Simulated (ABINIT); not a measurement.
# WS₂: electron bands

Tungstenite (WS₂) in the trigonal space group R3m; a = 3.158 Å and c = 18.490 Å. These bands were taken from an LDA calculation by ABINIT (a plane-wave cutoff of 789 eV). Dots are the computed points. Zero is the top of the valence band.

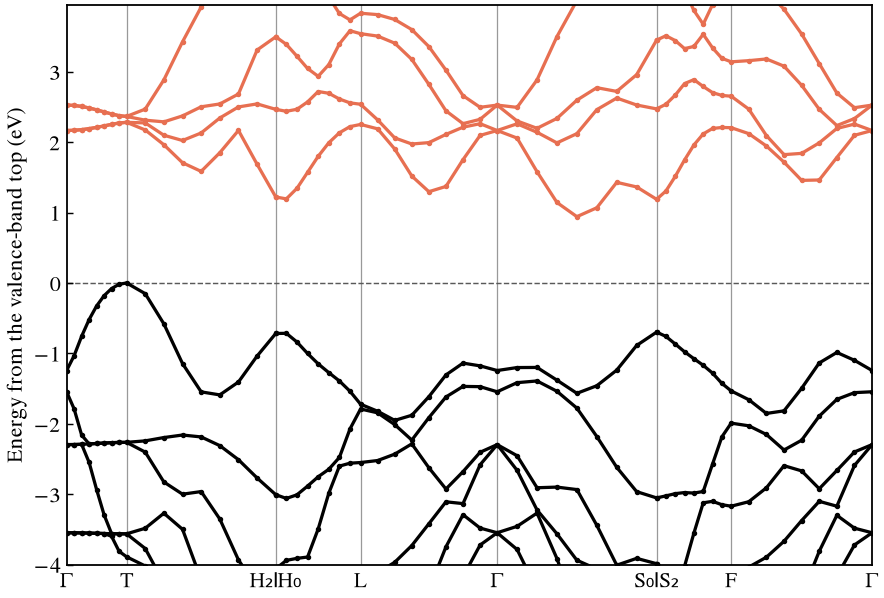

On the lines shown, the highest filled state is at T, the lowest empty one between Γ and S₀ (about 50 % of the way from Γ). The gap between them is 0.94 eV and indirect; the smallest vertical gap is 1.89 eV, at S₀. Gaps from LDA tend to fall short of measured ones, often by a third or more. The run leaves out spin–orbit coupling, which for W splits and shifts bands noticeably.

| point | highest filled (eV) | lowest empty (eV) | difference (eV) |
| --- | --- | --- | --- |
| Γ | −1.24 | 2.16 | 3.41 |
| T | 0.00 | 2.28 | 2.28 |
| H₂ | −0.72 | 1.22 | 1.94 |
| H₀ | −0.72 | 1.22 | 1.94 |
| L | −1.72 | 2.25 | 3.97 |
| S₀ | −0.70 | 1.19 | 1.89 |
| S₂ | −0.70 | 1.19 | 1.89 |
| F | −1.53 | 2.20 | 3.74 |

Measured cost of this study's runs, whether or not they are used above (ABINIT, LDA, WS2, 3 atoms, cutoff 29 Ha), all on 4 MPI ranks of Intel Xeon at 2.80GHz (Skylake/Cascade Lake), shared host:

| run | k-mesh | wall time |
| --- | --- | --- |
| SCF | 8×8×8 | 2.9 min |
| bands | – | 68 s |

Each time is that of one step. Some steps read the files of earlier runs, which need not all be listed here.
